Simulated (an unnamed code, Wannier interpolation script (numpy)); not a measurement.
## LiAg: Hall response at cheaper and tighter settings

Aim: repeat the whole chain for LiAg with tighter settings, and see what each step buys.

Program: the unnamed code. Level of theory: PBE, plane waves, spinors with spin–orbit coupling; Wannier interpolation. Results are calculated unless marked as measured.

## 1. The structure

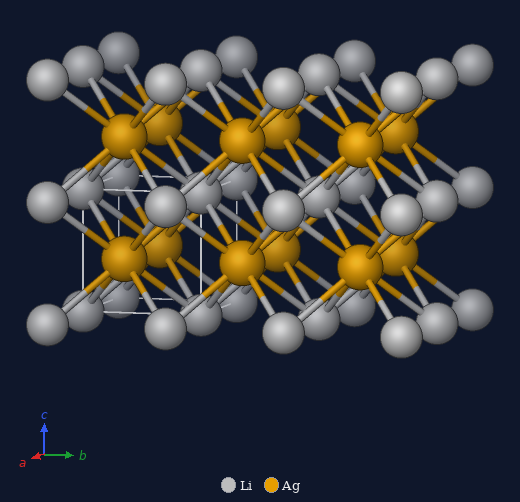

The cell as given, slightly off an axis (lithium light grey, silver orange). 2×3×2 cells are drawn. Some periodic images of atoms are drawn too.

Coordinates:

```cif
data_structure
_symmetry_space_group_name_H-M 'P 1'
_symmetry_Int_Tables_number 1
_cell_length_a 3.1680
_cell_length_b 3.1680
_cell_length_c 3.1680
_cell_angle_alpha 90.000
_cell_angle_beta 90.000
_cell_angle_gamma 90.000
_cell_volume 31.79
loop_
_atom_site_label
_atom_site_type_symbol
_atom_site_fract_x
_atom_site_fract_y
_atom_site_fract_z
_atom_site_occupancy
Li1 Li 0.00000 0.00000 0.00000 1
Ag2 Ag 0.50000 0.50000 0.50000 1
```

The cell is taken from the Crystallography Open Database. 

## 2. SCF on spinors, the unnamed code

Without spin–orbit coupling the spin Hall conductivity of a non-magnetic crystal vanishes, so the run uses two-component states. It also sets the energy scale for the windows of the Wannier step. A path through the zone is solved too, as a test for the model.

input.yaml

```yaml
crystal:
  lattice:
    - [3.168, 0.0, 0.0]
    - [0.0, 3.168, 0.0]
    - [0.0, 0.0, 3.168]
  atoms:
    - { symbol: Li, position: [0.0, 0.0, 0.0] }
    - { symbol: Ag, position: [0.5, 0.5, 0.5] }
kpoints:
  mp_grid: { grid: [5, 5, 5] }
  band_path:
    path:
      - [0.0, 0.0, 0.0]
      - [0.0, 0.5, 0.0]
      - [0.5, 0.5, 0.0]
      - [0.0, 0.0, 0.0]
      - [0.5, 0.5, 0.5]
      - [0.0, 0.5, 0.0]
    npoints: 15
scf:
  occupations: { method: fermi_dirac, width: 0.05 }
  n_extra_bands: 16
  max_iter: 120
hamiltonian:
  xc: pbe
magnetization:
  noncollinear: true
  spin_orbit: true
output:
  write_bands: true
  eigenvalues: true
checkpoint:
  write: ck
```

Started as:

```sh
$ dft run input.yaml --threads 2 --pin off --max-ram 5120MiB --backend cpu --events-out ev --progress --plain --runs-dir out
```

Numbers of over 12 decimals in the logs are rounded to 6 here.

Log:

```text
scf.n_extra_bands = 16 over 22 filled bands (N_el = 22.0): the run solves 38 bands
Engine: dft, aarch64-unknown-linux-gnu
Pseudopotentials: kind: paw_fr
Pseudopotential: Li, paw_fr, valence charge 3, recommended cutoff 420 eV (normal), Li.paw#standard-fr
Pseudopotential: Ag, paw_fr, valence charge 19, recommended cutoff 420 eV (normal), Ag.paw#standard-fr
Functional definition: PBE
[...]
k-point 0: bands = [... 18 lower, 6.2528, 6.2528, 6.5613, 6.5613, 16.8810, 16.8810, 17.1692, 17.1692, ... 12 higher]
  k-point 1: bands = [... 18 lower, 6.1703, 6.1703, 6.4702, 6.4702, 14.2213, 14.2213, 17.8530, 17.8530, ... 12 higher]
  k-point 2: bands = [... 18 lower, 6.4416, 6.4416, 7.2987, 7.2987, 10.4339, 10.4339, 20.1846, 20.1846, ... 12 higher]
  k-point 9: bands = [... 18 lower, 6.6277, 6.6277, 11.4726, 11.4726, 14.1181, 14.1181, 14.2875, 14.2875, ... 12 higher]
[key lines of the parts left out:]
SCF converged after 8 iterations
Magnetization: |M| = 0.0000 μB,  M = (+0.0000, +0.0000, +0.0000) μB
Free energy (F): -7798.053753 eV
Fermi energy:    10.707424 eV
```

Elapsed: 6 s, on 2 threads of Arm Neoverse V1, shared host; peak memory 0.36 GiB; 12 s of CPU time.

This step gave:

```yaml
fermi_energy: 10.71 eV
```

The run, held to time reversal, converged; its Fermi energy lies at 10.71 eV on this program's zero.

## 3. Wannier functions

The dense sums are done on a tight-binding model made from this coarse mesh. The frozen window covers the Fermi energy, where the model has to be best; the outer window reaches high to give the trial orbitals states to project on.

Trial orbitals: Li 2s, Li 2p, Ag 5s, Ag 5p and Ag 4d (26 spinor functions). The windows are counted from the Fermi energy of the run before: outer to 39.4 eV above it, frozen to 2.0 eV.

input.yaml, the sections that differ from step 2:

```yaml
kpoints:
  mp_grid: { grid: [5, 5, 5] }
checkpoint:
  read: ck
output:
  wannier:
    kmesh: [4, 4, 4]
    projections:
      - { species: Li, l: s, shell: 2 }
      - { species: Li, l: p, shell: 2 }
      - { species: Ag, l: s, shell: 5 }
      - { species: Ag, l: p, shell: 5 }
      - { species: Ag, l: d, shell: 4 }
    seedname: w
    disentanglement: { window: [4.01, 50.06], frozen_window: [4.01, 12.71] }
# crystal, scf, hamiltonian, magnetization: as in step 2
```

Log:

```text
Li: the file doesn't list 2p, so it is added from the neutral free atom; the dataset's partial waves leave at most 2.1e-5 of an orbital's norm unspanned inside its sphere
Ag: the file doesn't list 5p, so it is added from the neutral free atom; the dataset's partial waves leave at most 1.1e-2 of an orbital's norm unspanned inside its sphere
[...]
Crystal: 2 atoms, lattice volume = 31.795 Å³
[...]
k-point 0: bands = [... 18 lower, 6.2529, 6.2529, 6.5613, 6.5613, 16.8810, 16.8810, 17.1692, 17.1692, ... 12 higher]
  k-point 1: bands = [... 18 lower, 6.1703, 6.1703, 6.4702, 6.4702, 14.2213, 14.2213, 17.8530, 17.8530, ... 12 higher]
  k-point 2: bands = [... 18 lower, 6.4417, 6.4417, 7.2987, 7.2987, 10.4339, 10.4339, 20.1846, 20.1846, ... 12 higher]
  k-point 9: bands = [... 18 lower, 6.6277, 6.6277, 11.4726, 11.4726, 14.1181, 14.1181, 14.2875, 14.2875, ... 12 higher]
[key lines of the parts left out:]
SCF converged after 2 iterations
Magnetization: |M| = 0.0000 μB,  M = (+0.0000, +0.0000, +0.0000) μB
Free energy (F): -7798.053753 eV
Fermi energy:    10.707429 eV
```

Wall time 12 s (2 threads); peak memory 0.48 GiB.

The run warns that some states missed the solver's threshold; the test on the path below shows whether that reached the model.

The run wrote the overlaps, projections and energies for the next step.

## 4. Interpolation on dense meshes

The spin Berry curvature peaks sharply where spin–orbit coupling splits states near the Fermi energy, so the sum is repeated on finer meshes, and a temperature smooths the occupation step.

A script picks the subspace from the projections, lowers the spread by a short descent, and takes spin and orbital operators from the orthonormalised projections. Pairs of states closer than 0.02 eV are damped in the spin and orbital sums (the key broadening serves the optics alone). Meshes are rounded to multiples of the Wannier mesh, and the results are averaged over the point group, which imposes its zeros and equalities. The tops of the windows are set anew from the energies on the Wannier mesh. The key l_leaves_out drops the listed p shells from the orbital operator. 

berry.in

```
seed = w
model = projections
fermi_energy = 10.70742
temperature = 100
threads = 2
electrons = 12
meshes = 24 24 24  52 52 52  80 80 80
reduce_mesh = true
outer_window = 4.01 48.97
frozen_window = 4.01 12.71
subspace_iterations = 15
spread_steps = 150
start = atomic
l_leaves_out = 2 4  # p shells of the metals
broadening = 0.1
bands_file = bands.tsv
path = 0 0 0  0 0.5 0  0.5 0.5 0  0 0 0  0.5 0.5 0.5  0 0.5 0
check_window = 1.5
```

Started as:

```sh
$ python berry.py berry.in
```

Log:

```text
Wannier interpolation of Berry-phase quantities

 bands 78, functions 26, k-points 64 (4 4 4), neighbours 6
 states in the outer window: 56 to 64; frozen: 10 to 16
 subspace: Omega_I = 17.9469 A^2 after 15 iterations; least singular value of the projections 5.43e-02; spread descent 41 steps; share on the trial orbitals 0.9772
 total spread 29.4656 A^2
   n      centre (A)                     spread (A^2)
   1    0.0000    0.0000    0.0000     1.3491
   2    0.0000    0.0000    0.0000     1.3491
   3    0.0000    0.0000    0.0000     1.1365
   4    0.0000    0.0000    0.0000     1.1365
   5    0.0000    0.0000    0.0000     1.1365
   6    0.0000    0.0000    0.0000     1.1365
[...]
sums are averaged over 96 operations of the point group (48 with time reversal)
 Fermi level of the model for 12 electrons at 100 K: 10.2654 eV (-442 meV from the typed one)

 bands on the path within 1.5 eV of the Fermi level: miss against the run's own, r.m.s. 136.4 meV, largest 605 meV (234 levels)
 model ready after 6 s

 anomalous Hall conductivity at the Fermi level (S/cm)
   mesh            T = 0: yz          zx          xy    |  T: yz          zx          xy       seconds   points summed
   24   24   24          0.0         0.0         0.0  |         0.0         0.0         0.0       8.7     13824
   52   52   52          0.0         0.0         0.0  |         0.0         0.0         0.0       3.4      5376
   80   80   80          0.0         0.0         0.0  |         0.0         0.0         0.0      11.3     18304
 mesh 24 24 24: spin Hall z:xy x:yz y:zx     285.7     285.7     285.7; orbital    -539.8    -539.8    -539.8; Nernst   0.000   0.000   0.000
 mesh 52 52 52: spin Hall z:xy x:yz y:zx     281.0     281.0     281.0; orbital    -527.3    -527.3    -527.3; Nernst   0.000   0.000   0.000
 mesh 80 80 80: spin Hall z:xy x:yz y:zx     281.1     281.1     281.1; orbital    -526.8    -526.8    -526.8; Nernst   0.000   0.000   0.000
 largest part removed by the averaging on the shifted mesh 24 24 24 (noise of model and mesh): ahc 0, shc 36, ohc 23

 at the Fermi level, T = 100 K: states below 12.002, density of states 0.522 /eV a cell
[...]
plasma energies xx yy zz (eV):    7.891    7.891    7.891
[...]
spin Hall conductivity ((hbar/e) S/cm); rows current, columns field
   x         0.0        0.0        0.0
             0.0        0.0      281.1
             0.0     -281.1        0.0
   y         0.0        0.0     -281.1
             0.0        0.0        0.0
           281.1        0.0        0.0
   z         0.0      281.1        0.0
          -281.1        0.0        0.0
             0.0        0.0        0.0
 orbital (atom-centred) Hall conductivity ((hbar/e) S/cm); rows current, columns field
   x         0.0        0.0        0.0
             0.0        0.0     -526.8
             0.0      526.8        0.0
   y         0.0        0.0      526.8
             0.0        0.0        0.0
          -526.8        0.0        0.0
   z         0.0     -526.8        0.0
           526.8        0.0        0.0
             0.0        0.0        0.0
[...]
done after 29 s
```

It took 30 s on 2 threads; peak memory 0.23 GiB.

The model misses the run's bands near the Fermi energy by more than 50 meV r.m.s. or 400 meV, so its sums are not taken as properties.

Read from the output:

```yaml
least_singular_value_of_the_projections: 0.05428
miss_along_the_path_near_the_fermi_energy_r_m_s: 0.1364 eV
miss_along_the_path_near_the_fermi_energy_largest: 0.6055 eV
```

## 5. SCF on spinors, the unnamed code

The chain is run anew with the self-consistent mesh and the top of the frozen window raised together, so their effects aren't told apart.

input.yaml, the sections that differ from step 3:

```yaml
kpoints:
  mp_grid: { grid: [7, 7, 7] }
  band_path:
    path:
      - [0.0, 0.0, 0.0]
      - [0.0, 0.5, 0.0]
      - [0.5, 0.5, 0.0]
      - [0.0, 0.0, 0.0]
      - [0.5, 0.5, 0.5]
      - [0.0, 0.5, 0.0]
    npoints: 15
output:
  write_bands: true
  eigenvalues: true
checkpoint:
  write: ck
# crystal, scf, hamiltonian, magnetization: as in step 3
```

Started as:

```sh
$ dft run input.yaml --threads 2 --pin off --max-ram 5120MiB --backend cpu --events-out ev --progress --plain --runs-dir out
```

Log:

```text
[...]
Crystal: 2 atoms, lattice volume = 31.795 Å³
Basis set: ecut = 420 eV, 619 PW (Γ)
Bands: 38, of which v1, the nominal top of the filled ones, is band 22 counted from 1 (21 counted from 0)
Symmetry: 48 space group operations + 48 with time reversal
[...]
k-points: 20 of 343
Projection manifold: j_resolved (fully-relativistic pseudo-atomic orbitals)
[...]
k-point 0: bands = [... 18 lower, 6.2615, 6.2615, 6.5700, 6.5700, 16.8810, 16.8810, 17.1692, 17.1692, ... 12 higher]
  k-point 1: bands = [... 18 lower, 6.2248, 6.2248, 6.5100, 6.5100, 15.3168, 15.3168, 17.4364, 17.4364, ... 12 higher]
  k-point 2: bands = [... 18 lower, 6.1439, 6.1439, 6.4548, 6.4548, 12.5525, 12.5525, 18.7021, 18.7021, ... 12 higher]
  k-point 19: bands = [... 18 lower, 6.7386, 6.7386, 12.4955, 12.4955, 14.2277, 14.2277, 14.4367, 14.4367, ... 12 higher]
[key lines of the parts left out:]
SCF converged after 8 iterations
Magnetization: |M| = 0.0000 μB,  M = (+0.0000, +0.0000, +0.0000) μB
Free energy (F): -7798.027933 eV
Fermi energy:    10.340566 eV
```

Elapsed: 7.1 s, on 2 threads; peak memory 0.36 GiB; 14 s of CPU time.

This step gave:

```
Fermi energy : 10.34 eV
```

The run, held to time reversal, converged; its Fermi energy lies at 10.34 eV on this program's zero.

Against the run before, the free energy moves by 13 meV an atom.

## 6. Wannier functions

The Wannier step is made anew for this run.

Trial orbitals: Li 2s, Li 2p, Ag 5s, Ag 5p and Ag 4d (26 spinor functions). The windows are counted from the Fermi energy of the run before: outer to 39.4 eV above it, frozen to 3.0 eV.

input.yaml, the sections that differ from step 5:

```yaml
kpoints:
  mp_grid: { grid: [7, 7, 7] }
checkpoint:
  read: ck
output:
  wannier:
    kmesh: [4, 4, 4]
    projections:
      - { species: Li, l: s, shell: 2 }
      - { species: Li, l: p, shell: 2 }
      - { species: Ag, l: s, shell: 5 }
      - { species: Ag, l: p, shell: 5 }
      - { species: Ag, l: d, shell: 4 }
    seedname: w
    disentanglement:
      window: [4.01, 49.69]
      frozen_window: [4.01, 13.34]
      conv_tol: 1.0e-07
      mix: 1.0
    minimise: true
    conv_tol: 1.0e-05
    max_iter: 1500
    write_tb: true
# crystal, scf, hamiltonian, magnetization: as in step 5
```

Log:

```text
[...]
Crystal: 2 atoms, lattice volume = 31.795 Å³
Basis set: ecut = 420 eV, 619 PW (Γ)
Bands: 38, of which v1, the nominal top of the filled ones, is band 22 counted from 1 (21 counted from 0)
Symmetry: 48 space group operations + 48 with time reversal
[...]
k-points: 20 of 343
Projection manifold: j_resolved (fully-relativistic pseudo-atomic orbitals)
[...]
WARN: <dir> 3712 periodic images of 3414 elements of H(R) lie 4.88e-4 to 1.95e-3 Å beyond their element's nearest image, near the 9.77e-4 Å window within which an element is shared among its images; whether they share it moves the interpolated H(k) by 9.2e-2 eV (Frobenius norm, root mean square over the Brillouin zone); at the model's own mesh points H(k) does not change
[key lines of the parts left out:]
SCF converged after 2 iterations
Magnetization: |M| = 0.0000 μB,  M = (+0.0000, +0.0000, +0.0000) μB
Free energy (F): -7798.027933 eV
Fermi energy:    10.340564 eV
```

Wall time 16 s (2 threads); peak memory 0.48 GiB; 30 s of CPU time.

Read from the output:

- gauge-invariant spread: 18.40 Å²
- total spread: 23.73 Å²
- line searches of the spread: 73
- subspace iterations: 50
- mean miss of frozen states between mesh points: 0.03337 eV

The run warns that some states missed the solver's threshold; the test on the path below shows whether that reached the model.

## 7. Interpolation on dense meshes

The script again builds its own model from the overlaps and sums it.

berry.in

```
seed = w
model = projections
fermi_energy = 10.34057
temperature = 100
threads = 2
electrons = 12
meshes = 24 24 24  52 52 52  80 80 80
reduce_mesh = true
outer_window = 4.01 48.97
frozen_window = 4.01 13.34
subspace_iterations = 15
spread_steps = 150
start = atomic
broadening = 0.05
bands_file = bands.tsv
path = 0 0 0  0 0.5 0  0.5 0.5 0  0 0 0  0.5 0.5 0.5  0 0.5 0
check_window = 1.5
```

Started as:

```sh
$ python berry.py berry.in
```

Log:

```text
Wannier interpolation of Berry-phase quantities

 bands 78, functions 26, k-points 64 (4 4 4), neighbours 6
 states in the outer window: 56 to 64; frozen: 10 to 16
 subspace: Omega_I = 18.4360 A^2 after 15 iterations; least singular value of the projections 5.43e-02; spread descent 40 steps; share on the trial orbitals 0.9803
 total spread 30.1247 A^2
   n      centre (A)                     spread (A^2)
   1    0.0000    0.0000    0.0000     1.3656
   2    0.0000    0.0000    0.0000     1.3656
   3    0.0000    0.0000    0.0000     1.1815
   4    0.0000    0.0000    0.0000     1.1815
   5    0.0000    0.0000    0.0000     1.1816
   6    0.0000    0.0000    0.0000     1.1816
[...]
sums are averaged over 96 operations of the point group (48 with time reversal)
 Fermi level of the model for 12 electrons at 100 K: 10.1955 eV (-145 meV from the typed one)

 bands on the path within 1.5 eV of the Fermi level: miss against the run's own, r.m.s. 119.9 meV, largest 449 meV (246 levels)
 model ready after 6 s

 anomalous Hall conductivity at the Fermi level (S/cm)
   mesh            T = 0: yz          zx          xy    |  T: yz          zx          xy       seconds   points summed
   24   24   24          0.0         0.0         0.0  |         0.0         0.0         0.0       8.6     13824
   52   52   52          0.0         0.0         0.0  |         0.0         0.0         0.0       3.6      5376
   80   80   80          0.0         0.0         0.0  |         0.0         0.0         0.0      11.4     18304
 mesh 24 24 24: spin Hall z:xy x:yz y:zx     236.1     236.1     236.1; orbital    -540.8    -540.8    -540.8; Nernst   0.000   0.000   0.000
 mesh 52 52 52: spin Hall z:xy x:yz y:zx     233.0     233.0     233.0; orbital    -545.0    -545.0    -545.0; Nernst   0.000   0.000   0.000
 mesh 80 80 80: spin Hall z:xy x:yz y:zx     230.5     230.5     230.5; orbital    -545.1    -545.1    -545.1; Nernst   0.000   0.000   0.000
 largest part removed by the averaging on the shifted mesh 24 24 24 (noise of model and mesh): ahc 0, shc 17, ohc 11

 at the Fermi level, T = 100 K: states below 11.999, density of states 0.531 /eV a cell
[...]
plasma energies xx yy zz (eV):    7.049    7.049    7.049
[...]
spin Hall conductivity ((hbar/e) S/cm); rows current, columns field
   x         0.0        0.0        0.0
             0.0        0.0      230.5
             0.0     -230.5        0.0
   y         0.0        0.0     -230.5
             0.0        0.0        0.0
           230.5        0.0        0.0
   z         0.0      230.5        0.0
          -230.5        0.0        0.0
             0.0        0.0        0.0
 orbital (atom-centred) Hall conductivity ((hbar/e) S/cm); rows current, columns field
   x         0.0        0.0        0.0
             0.0        0.0     -545.1
             0.0      545.1        0.0
   y         0.0        0.0      545.1
             0.0        0.0        0.0
          -545.1        0.0        0.0
   z         0.0     -545.1        0.0
           545.1        0.0        0.0
             0.0        0.0        0.0
[...]
done after 29 s
```

It took 30 s on 2 threads; peak memory 0.23 GiB.

The model misses the run's bands near the Fermi energy by more than 50 meV r.m.s. or 400 meV, so its sums are not taken as properties.

This step gave:

```yaml
least_singular_value_of_the_projections: 0.05426
miss_along_the_path_near_the_fermi_energy_r_m_s: 0.1199 eV
miss_along_the_path_near_the_fermi_energy_largest: 0.4493 eV
```

## 8. SCF on spinors, the unnamed code

The chain is run anew with the self-consistent mesh, the Wannier mesh and the top of the frozen window raised together, so their effects aren't told apart.

input.yaml, the sections that differ from step 6:

```yaml
kpoints:
  mp_grid: { grid: [8, 8, 8] }
  band_path:
    path:
      - [0.0, 0.0, 0.0]
      - [0.0, 0.5, 0.0]
      - [0.5, 0.5, 0.0]
      - [0.0, 0.0, 0.0]
      - [0.5, 0.5, 0.5]
      - [0.0, 0.5, 0.0]
    npoints: 15
output:
  write_bands: true
  eigenvalues: true
checkpoint:
  write: ck
# crystal, scf, hamiltonian, magnetization: as in step 6
```

Started as:

```sh
$ dft run input.yaml --threads 2 --pin off --max-ram 5120MiB --backend cpu --events-out ev --progress --plain --runs-dir out
```

Log:

```text
[...]
Crystal: 2 atoms, lattice volume = 31.795 Å³
Basis set: ecut = 420 eV, 619 PW (Γ)
Bands: 38, of which v1, the nominal top of the filled ones, is band 22 counted from 1 (21 counted from 0)
Symmetry: 48 space group operations + 48 with time reversal
[...]
k-points: 35 of 512
Projection manifold: j_resolved (fully-relativistic pseudo-atomic orbitals)
[...]
k-point 0: bands = [... 18 lower, 6.2648, 6.2648, 6.5732, 6.5732, 16.8812, 16.8812, 17.1694, 17.1694, ... 12 higher]
  k-point 1: bands = [... 18 lower, 6.2380, 6.2380, 6.5244, 6.5244, 15.6425, 15.6425, 17.3339, 17.3339, ... 12 higher]
  k-point 2: bands = [... 18 lower, 6.1260, 6.1260, 6.4647, 6.4647, 13.2449, 13.2449, 18.3184, 18.3184, ... 12 higher]
  k-point 34: bands = [... 18 lower, 6.8565, 6.8565, 14.2583, 14.2583, 14.7565, 14.7565, 14.7565, 14.7565, ... 12 higher]
[key lines of the parts left out:]
SCF converged after 8 iterations
Magnetization: |M| = 0.0000 μB,  M = (+0.0000, +0.0000, +0.0000) μB
Free energy (F): -7798.065680 eV
Fermi energy:    10.143955 eV
```

Wall time 8.5 s (2 threads); peak memory 0.4 GiB.

This step gave:

```
Fermi energy : 10.14 eV
```

The run, held to time reversal, converged; its Fermi energy lies at 10.14 eV on this program's zero.

Against the run before, the free energy moves by -19 meV an atom.

(Continued in part 2 of 2.)

[Logs and program files are shortened in this print: banners, set-up blocks, solver, clock and traceback lines can be left out without a mark of their own.]

[Logs are printed without paths, hosts, clocks, repeated set-up lines and the standing remarks that a program may print on its own settings, such as how far it seeks lower states.]

[Hosts, paths, dates, database ids (printed as entryN), source tags and the programs' standing remarks are cut or masked in the printed files.]

[Where a cell is said to come from a database of computed structures, the database is the Materials Project.]

[Lattice constants of own cells that a recipe calls measured were typed without a cited source.]
